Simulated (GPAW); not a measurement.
# K K-edge XANES of KCdN3O6 (R3), part 2 of 3

Aim: the near-edge shape at the K K edge of KCdN3O6 (R3), and what the core hole does to it.

GPAW 26.7.0; X-ray absorption from dipole matrix elements to empty bands, plane-wave PAW LDA.

So far. Step 2 (The field without a hole): The mesh shows a gap of 2.22 eV, so the hole is first treated in a charged cell, without the excited electron. Step 3 (Spectrum without a core hole, K atom 2): Main maxima below 30 eV (height): 0.1 eV (0.23), 5.4 eV (1.28), 7.8 eV (2.99), 10.6 eV (1.40) and 20.8 eV (1.09). A K edge sees empty p states on the absorber.

**5. Spectrum with FCH, K atom 2**

The holes are 5.3 Å apart. In GPAW the data set carries the hole's charge, so charge=0 means a charged cell and charge=-1 a neutral one. The excited electron is left out and a uniform background balances the charge. After the field has converged, empty bands are computed with the density fixed and the dipole matrix elements are summed.

The input, xas.py:

```python
import numpy as np
from ase import Atoms
from ase.parallel import parprint, paropen
from gpaw import GPAW, PW, FermiDirac, Mixer, MixerDif, setup_paths
from gpaw.test import gen
setup_paths.insert(0, '.')
gen('K', name='fch1s', xcname='LDA', corehole=(1, 0, 1), write_xml=True)
from gpaw.mpi import world
world.barrier()

atoms = Atoms('CdKO6N3',
    cell=[[3.79435, 2.19066899, 3.04283333],
     [-3.79435, 2.19066899, 3.04283333],
     [0, -4.38133799, 3.04283333]],
    scaled_positions=[[0.1096, 0.1096, 0.1096],
     [0.6396, 0.6396, 0.6396],
     [0.1658, 0.6846, 0.3232],
     [0.6846, 0.3232, 0.1658],
     [0.3232, 0.1658, 0.6846],
     [0.1642, 0.6814, 0.9275],
     [0.6814, 0.9275, 0.1642],
     [0.9275, 0.1642, 0.6814],
     [0.1746, 0.5631, 0.1245],
     [0.5631, 0.1245, 0.1746],
     [0.1245, 0.1746, 0.5631]],
    pbc=True)
atoms.calc = calc = GPAW(legacy_gpaw=True, mode=PW(500, force_complex_dtype=True), xc='LDA', setups={1: 'fch1s'},
    kpts={'size': (4, 4, 4), 'gamma': True}, occupations=FermiDirac(0.02),
    charge=0, mixer=Mixer(0.1, 5, 50), maxiter=150,
    convergence={'density': 0.0001, 'eigenstates': 1e-6}, txt='scf.txt')
energy = atoms.get_potential_energy() + calc.get_reference_energy()
ef = calc.get_fermi_level()
out = dict(energy=energy, fermi=ef, forces=atoms.get_forces().tolist())
parprint(f'all-electron energy {energy:.4f} eV, Fermi level {ef:.4f} eV')
ev = np.array([[calc.get_eigenvalues(k, s) for k in range(len(calc.get_ibz_k_points()))] for s in range(calc.get_number_of_spins())])
out['homo'], out['lumo'], out['counts'] = ev[ev < ef].max(), ev[ev > ef].min(), sorted(set((ev < ef).sum((0, 2)).tolist()))
out['filled'] = (ev[:, 0] < ef).sum(1).tolist()

from ase.units import Ha
from gpaw.xas import dipole_matrix_elements
nb = int(calc.get_number_of_electrons() / 2) + 93
top, nb = nb, nb + 8 + nb // 12
nscf = calc.fixed_density(kpts={'size': (4, 4, 4), 'gamma': True}, nbands=nb,
    convergence={'bands': top, 'eigenstates': 5e-3}, maxiter=60, txt='nscf.txt')
cell = atoms.cell.array
ops = [cell.T @ U.T @ np.linalg.inv(cell.T) for U in nscf.wfs.kd.symmetry.op_scc]
filled = [36]  # bands filled in the ground state, by spin
E = np.arange(-6, 34, 0.1)
fwhm = np.interp(E, [4, 25], [0.9, 3.5])
Y, X, zero, highest = 0, 0, 1e9, 1e9
for spin in range(nscf.get_number_of_spins()):
    wfs = nscf.wfs
    mine = wfs.bd.get_slice()  # this rank's bands
    A = dipole_matrix_elements(wfs.setups[1])
    eps = np.zeros((wfs.kd.nibzkpts, nb))
    d = np.zeros((3, A.shape[1], wfs.kd.nibzkpts, nb), complex)
    for kpt in wfs.kpt_u:
        if kpt.s == spin and 1 in kpt.P_ani:
            eps[kpt.k, mine] = kpt.eps_n * Ha
            d[:, :, kpt.k, mine] = (kpt.weight * wfs.nspins / 2) ** 0.5 * np.inner(A, kpt.P_ani[1])
    world.sum(eps)
    world.sum(d)
    T = np.einsum('amkn,bmkn->abkn', d, d.conj()).real
    T = sum(np.einsum('ai,ijkn,bj->abkn', R, T, R) for R in ops) / len(ops)
    empty = np.ones_like(eps, bool) & (np.arange(nb) >= filled[spin])
    zero, highest = min(zero, eps[empty].min()), min(highest, eps[:, top - 1].min())
    lines = [(eps, T, empty)] if spin == 0 else lines + [(eps, T, empty)]
for eps, T, empty in lines:
    f = np.einsum('aakn->akn', T).reshape(3, -1)
    x = eps.ravel() - zero
    w = np.interp(x, E, fwhm) / 2.35482
    g = np.exp(-0.5 * ((E[:, None] - x) / w) ** 2) / (w * (2 * np.pi) ** 0.5)
    Y = Y + (f * empty.ravel()) @ g.T
    X = X + (f * ~empty.ravel()) @ g.T
out.update(E=E.round(2).tolist(), xas=Y.tolist(), xes=X.tolist(), zero=zero, valid=highest - zero, nk=len(eps), nb=nb)
for i in range(0, len(E), 10):
    parprint(f'{E[i]:7.2f}', *(f'{v:10.3e}' for v in Y[:, i]))
import json
with paropen('out.json', 'w') as f:
    json.dump(out, f)
```

Command:

```
OMP_NUM_THREADS=1 mpirun -n 4 gpaw python xas.py
```

Numbers of over 12 decimals in the logs are rounded to 6 here.

What it wrote:

```text
Input parameters:
  convergence: {density: 0.0001,
                eigenstates: 1e-06}
  kpts: {gamma: True,
         size: (4, 4, 4)}
  maxiter: 150
  mixer: {backend: pulay,
          beta: 0.1,
          method: separate,
          nmaxold: 5,
          weight: 50}
  mode: {ecut: 500.0,
         force_complex_dtype: True,
         name: pw}
  occupations: {fixmagmom: False,
                name: fermi-dirac,
                width: 0.02}
  setups: {1: fch1s}

Initialize ...

[... PAW data sets ...]

Reference energy: -181337.519283  # eV

Spin-paired calculation

[... convergence settings ...]
Symmetries present (total): 1
  [... symmetry matrices ...]

64 k-points: 4 x 4 x 4 Monkhorst-Pack grid + [1/8,1/8,1/8]
36 k-points in the irreducible part of the Brillouin zone
       k-points in crystal coordinates                weights
   0:     0.00000000    0.00000000    0.00000000          1/64
   1:     0.00000000    0.00000000    0.25000000          2/64
   2:     0.00000000    0.00000000    0.50000000          1/64
   3:     0.00000000    0.25000000   -0.25000000          2/64
   4:     0.00000000    0.25000000    0.00000000          2/64
   5:     0.00000000    0.25000000    0.25000000          2/64
   6:     0.00000000    0.25000000    0.50000000          2/64
   7:     0.00000000    0.50000000    0.00000000          1/64
   8:     0.00000000    0.50000000    0.25000000          2/64
   9:     0.00000000    0.50000000    0.50000000          1/64
          ...
  35:     0.50000000    0.50000000    0.50000000          1/64

Wave functions: Plane wave expansion
  Cutoff energy: 500.000 eV
  Number of coefficients (min, max): 3840, 3868
  Pulay-stress correction: 0.000000 eV/Ang^3 (de/decut=0.000000)
  Using FFTW library
  Wavefunction extrapolation:
    Improved wavefunction reuse through dual PAW basis

Occupation numbers: Fermi-Dirac:
  width: 0.0200  # eV

Eigensolver
   Davidson(niter=2)

Densities:
  Coarse grid: 28*28*28 grid
  Fine grid: 56*56*56 grid
  Total Charge: 1.000000

Density mixing:
  Method: separate
  Backend: pulay
  Linear mixing parameter: 0.1
  old densities: 5
  Width of damping distribution: 1.1
  Damping of long wavelength oscillations: 50

[... Hamiltonian set-up ...]
Number of atoms: 11
Number of atomic orbitals: 50
Number of bands in calculation: 48
Number of valence electrons: 72
Bands to converge: occupied

... initialized

Initializing position-dependent things.

Density initialized from atomic densities
Creating initial wave functions:
  48 bands from LCAO basis set

             O

              K
                    O
       O O        O
           N      N
              O
            N
              Cd

Atomic positions and initial magnetic moments

Positions:
   0 Cd    -0.000000   -0.000000    1.000484    ( 0.0000,  0.0000,  0.0000)
   1 K     -0.000000   -0.000000    5.838589    ( 0.0000,  0.0000,  0.0000)
   2 O     -1.968509    0.446896    3.571069    ( 0.0000,  0.0000,  0.0000)
   3 O      1.371278    1.481330    3.571069    ( 0.0000,  0.0000,  0.0000)
   4 O      0.597231   -1.928227    3.571069    ( 0.0000,  0.0000,  0.0000)
   5 O     -1.962438   -2.211261    5.395248    ( 0.0000,  0.0000,  0.0000)
   6 O     -0.933790    2.805152    5.395248    ( 0.0000,  0.0000,  0.0000)
   7 O      2.896227   -0.593890    5.395248    ( 0.0000,  0.0000,  0.0000)
   8 N     -1.474105    1.070580    2.623531    ( 0.0000,  0.0000,  0.0000)
   9 N      1.664202    0.741322    2.623531    ( 0.0000,  0.0000,  0.0000)
  10 N     -0.190097   -1.811902    2.623531    ( 0.0000,  0.0000,  0.0000)

Unit cell:
           periodic     x           y           z      points  spacing
  1. axis:    yes    3.794350    2.190669    3.042833    28     0.1905
  2. axis:    yes   -3.794350    2.190669    3.042833    28     0.1905
  3. axis:    yes    0.000000   -4.381338    3.042833    28     0.1905

  Lengths:   5.334319   5.334319   5.334319
  Angles:   90.683069  90.683069  90.683070

Effective grid spacing dv^(1/3) = 0.1905

iter:   1   -85.354705
iter:   2   -83.253402   -1.09  -1.01
iter:   3   -81.010112   -0.98  -1.11
iter:   4   -80.815610   -1.48  -1.39
iter:   5   -80.738749   -1.99  -1.64
iter:   6   -80.690058   -2.63  -2.00
iter:   7   -80.690322   -3.77  -2.64
iter:   8   -80.688175c  -3.67  -2.75
iter:   9   -80.687789c  -4.69  -3.14
iter:  10   -80.687751c  -6.14c -3.46
iter:  11   -80.687693c  -5.50  -3.53
iter:  12   -80.687696c  -6.01c -3.79
iter:  13   -80.687685c  -6.29c -3.95
iter:  14   -80.687685c  -7.69c -4.35c

Converged after 14 iterations.

Dipole moment: (-0.000000, 0.000000, -8.077971) |e|*Ang

Energy contributions relative to reference atoms: (reference = -181337.519283)

Kinetic:        +30.707858
Potential:      -42.611823
External:        +0.000000
XC:             -67.900246
Entropy (-ST):   -0.000000
Local:           -0.883474
SIC:             +0.000000
--------------------------
Free energy:    -80.687685
Extrapolated:   -80.687685

Showing only first 2 kpts
 Kpt  Band  Eigenvalues  Occupancy
  0    34      2.95835    2.00000
  0    35      2.95835    2.00000
  0    36      5.07069    0.00000
  0    37      5.07069    0.00000

  1    34      2.51938    2.00000
  1    35      2.95932    2.00000
  1    36      4.92015    0.00000
[...]
Fermi level: 3.54855

Gap: 1.840 eV
Transition (v -> c):
  (s=0, k=1, n=35, [0.00, 0.00, 0.25]) -> (s=0, k=7, n=36, [0.00, 0.50, 0.00])
Direct/indirect transitions are different
Direct gap: 1.845 eV
Transition at: (s=0, k=7, n=35, [0.00, 0.50, 0.00])

Forces in eV/Ang:
  0 Cd    0.00001    0.00001    0.17007
  1 K    -0.00000   -0.00000   -0.45572
  2 O    -0.08246    0.16641    0.20528
  3 O     0.18534   -0.01179    0.20528
  4 O    -0.10288   -0.15461    0.20529
  5 O    -0.56159    0.94009    0.06997
  6 O     1.09493    0.01631    0.06997
  7 O    -0.53335   -0.95640    0.06997
  8 N     0.71722   -0.97166   -0.16766
  9 N    -1.20008   -0.13531   -0.16766
 10 N     0.48288    1.10696   -0.16765
Scalar-relativistic atomic LDA calculation for K (Potassium, Z=19)
Core hole in 1s state (1s occupation: 1.0)
600 radial gridpoints.
|------------------------------------------------|
|------------------------------------------------|
[... the atom generator's iteration count ...]

Energy contributions:
-------------------------
Kinetic:     +469.366302
XC:           -26.651020
Potential:   -910.221085
-------------------------
Total:       -467.505804

state      eigenvalue         ekin         rmax
-----------------------------------------------
1s^1.0 :  -137.009401   178.002510        0.053
2s^2.0 :   -14.952275    30.996296        0.308
2p^6.0 :   -12.557947    30.837461        0.248
3s^2.0 :    -1.923222     6.111175        1.010
3p^6.0 :    -1.291340     5.210461        1.046
4s^1.0 :    -0.332521     0.861316        3.154
-----------------------------------------------
(units: Bohr and Hartree)

Generating PAW setup
Kinetic energy of the core from tauc = 426.649692
Cutoffs:
rc(s)=2.120
rc(p)=2.090
rc(d)=1.770
rc(vbar)=2.070
rc(comp)=2.090
rc(nct)=2.120

Kinetic energy of the core states: 425.019867
Charge: 1.0
Core electrons: 9.0
Valence electrons: 9.0
Pseudo-core charge: 0.000157
Shape function alpha=2.289
Pseudo-electron charge 6.225162
state    eigenvalue         norm
--------------------------------
3s(2) :    -1.923222     0.851849
4s(1) :    -0.332521     0.979351
3p(6) :    -1.291340     0.590326
*p    :    -0.291340
*d    :     0.000000
--------------------------------

Diagonalizing with gridspacing h=0.050

state   all-electron     PAW
-------------------------------
3s:      -1.923222    -1.923900
3p:      -1.291340    -1.292876
*d:                   -0.316348
*f:                   -0.033378
-------------------------------
all-electron energy -181418.2070 eV, Fermi level 3.5486 eV
[...]
31.00  1.249e-06  1.249e-06  1.217e-06
  32.00  1.143e-06  1.143e-06  1.154e-06
  33.00  1.042e-06  1.042e-06  1.111e-06
```

Run time: 71 s. Hardware: 4 MPI ranks of Intel Xeon Platinum 8375C at 2.90GHz (Ice Lake), shared host; peak memory 0.44 GiB.

The K K spectrum, K atom 2, full core hole (charged cell) (energy from the lowest empty level; intensity scaled to a mean of 1 over the first 20 eV; polarised curves are means over the symmetry-equivalent atoms):

| E (eV) | isotropic | ε ⊥ c | ε ∥ c |
| --- | --- | --- | --- |
| -2.0 | 0.00 | 0.00 | 0.00 |
| -0.5 | 0.03 | 0.04 | 0.03 |
| 1.0 | 0.05 | 0.05 | 0.05 |
| 2.5 | 0.11 | 0.11 | 0.12 |
| 4.0 | 0.50 | 0.51 | 0.47 |
| 5.5 | 3.88 | 3.69 | 4.24 |
| 7.0 | 1.92 | 2.02 | 1.70 |
| 8.5 | 0.56 | 0.56 | 0.54 |
| 10.0 | 0.96 | 0.94 | 1.01 |
| 11.5 | 0.90 | 0.94 | 0.83 |
| 13.0 | 0.53 | 0.53 | 0.53 |
| 14.5 | 0.70 | 0.71 | 0.67 |
| 16.0 | 0.96 | 0.98 | 0.91 |
| 17.5 | 1.03 | 0.99 | 1.10 |
| 19.0 | 0.94 | 0.92 | 0.96 |
| 20.5 | 0.98 | 0.97 | 0.98 |
| 22.0 | 0.96 | 0.95 | 0.99 |
| 23.5 | 0.95 | 0.94 | 0.99 |
| 25.0 | 0.97 | 0.97 | 0.98 |
| 26.5 | 1.09 | 1.10 | 1.06 |
| 28.0 | 1.33 | 1.35 | 1.29 |
| 29.5 | 1.39 | 1.41 | 1.35 |
| 31.0 | 1.27 | 1.28 | 1.25 |

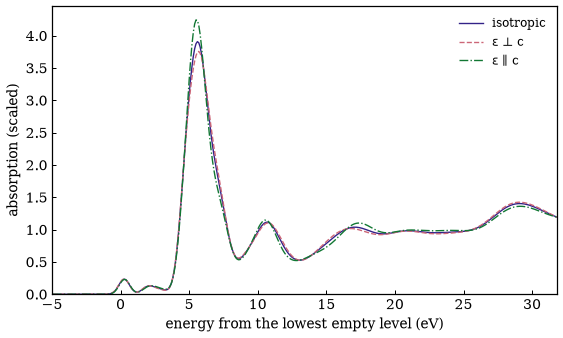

The K K edge, K atom 2, full core hole (charged cell): main maxima at 5.6, 10.7 and 29.1 eV.

Main maxima below 30 eV (height): 0.3 eV (0.23), 5.6 eV (3.91), 10.7 eV (1.12), 17.1 eV (1.04) and 29.1 eV (1.40). 

The hole costs E(hole) − E(ground) = 3607.53 eV, and the lowest empty level of the hole cell on the spectrum's mesh lies at 4.80 eV, which puts the zero at 3612.33 eV. One term is added: -19.73 eV, since the hole is spin-paired here and a spin-polarised one costs that much less in the free atom (computed apart). The photon energy is then 3592.60 eV. The tabulated edge of the element is 3608.4 eV. The functional and the charged cell's background leave an error in such absolute values: in the free atom LDA prices this hole 11.1 eV below PBE (computed apart), and PBE is itself good to a few eV.

**6. Reference energy of the cell**

The mesh changes for the next run, so it gets a reference energy of its own.

The input, scf.py:

```python
import numpy as np
from ase import Atoms
from ase.parallel import parprint, paropen
from gpaw import GPAW, PW, FermiDirac, Mixer, MixerDif, setup_paths
from gpaw.test import gen
setup_paths.insert(0, '.')
gen('K', name='nch1s', xcname='LDA', corehole=(1, 0, 0), write_xml=True)
from gpaw.mpi import world
world.barrier()

atoms = Atoms('CdKO6N3',
    cell=[[3.79435, 2.19066899, 3.04283333],
     [-3.79435, 2.19066899, 3.04283333],
     [0, -4.38133799, 3.04283333]],
    scaled_positions=[[0.1096, 0.1096, 0.1096],
     [0.6396, 0.6396, 0.6396],
     [0.1658, 0.6846, 0.3232],
     [0.6846, 0.3232, 0.1658],
     [0.3232, 0.1658, 0.6846],
     [0.1642, 0.6814, 0.9275],
     [0.6814, 0.9275, 0.1642],
     [0.9275, 0.1642, 0.6814],
     [0.1746, 0.5631, 0.1245],
     [0.5631, 0.1245, 0.1746],
     [0.1245, 0.1746, 0.5631]],
    pbc=True)
atoms.calc = calc = GPAW(legacy_gpaw=True, mode=PW(500, force_complex_dtype=True), xc='LDA', setups={1: 'nch1s'},
    kpts={'size': (2, 2, 2), 'gamma': True}, occupations=FermiDirac(0.02),
    charge=0, mixer=Mixer(0.1, 5, 50), maxiter=150,
    convergence={'density': 0.0001, 'eigenstates': 1e-6}, txt='scf.txt')
energy = atoms.get_potential_energy() + calc.get_reference_energy()
ef = calc.get_fermi_level()
out = dict(energy=energy, fermi=ef, forces=atoms.get_forces().tolist())
parprint(f'all-electron energy {energy:.4f} eV, Fermi level {ef:.4f} eV')
ev = np.array([[calc.get_eigenvalues(k, s) for k in range(len(calc.get_ibz_k_points()))] for s in range(calc.get_number_of_spins())])
out['homo'], out['lumo'], out['counts'] = ev[ev < ef].max(), ev[ev > ef].min(), sorted(set((ev < ef).sum((0, 2)).tolist()))
out['filled'] = (ev[:, 0] < ef).sum(1).tolist()
import json
with paropen('out.json', 'w') as f:
    json.dump(out, f)
```

Command:

```
OMP_NUM_THREADS=1 mpirun -n 4 gpaw python scf.py
```

What it wrote:

```text
Input parameters:
  convergence: {density: 0.0001,
                eigenstates: 1e-06}
  kpts: {gamma: True,
         size: (2, 2, 2)}
  maxiter: 150
  mixer: {backend: pulay,
          beta: 0.1,
          method: separate,
          nmaxold: 5,
          weight: 50}
  mode: {ecut: 500.0,
         force_complex_dtype: True,
         name: pw}
  occupations: {fixmagmom: False,
                name: fermi-dirac,
[...]
3s(2) :    -1.292727     0.968078
4s(1) :    -0.089213     0.996153
3p(6) :    -0.692304     0.721542
*p    :     0.307696
*d    :     0.000000
--------------------------------

Diagonalizing with gridspacing h=0.050

state   all-electron     PAW
-------------------------------
3s:      -1.292727    -1.293301
3p:      -0.692304    -0.693571
*d:                    0.006385
*f:                    0.053587
-------------------------------
all-electron energy -185025.7647 eV, Fermi level 2.9093 eV
[key lines of the parts left out:]
Converged after 13 iterations.
Dipole moment: (-0.000013, 0.000006, -8.747412) |e|*Ang
Free energy:    -69.056296
Fermi level: 2.90925
```

The job ended after 10 s (4 MPI ranks; peak memory 0.25 GiB; 39 s of CPU time).

Reference energy: -185025.765 eV with the cores included.

[end of part 2 of 3]

[Banner, clock and machine lines of the logs are left out without a mark of their own.]

[Logs are printed without paths, hosts, clocks, repeated set-up lines and the standing remarks that a program may print on its own settings, such as how far it seeks lower states.]

[Hosts, paths, dates, database ids (printed as entryN), source tags and the programs' standing remarks are cut or masked in the printed files.]

[Lists of maxima count a maximum above −3 eV only where it reaches 4 % of the highest in the window and stands out from its surroundings by 2 % of it (1.5 % where it reaches 55 %); shoulders and weaker maxima are passed over, and of the rest the first, up to two pre-edge ones and the few strongest are named.]
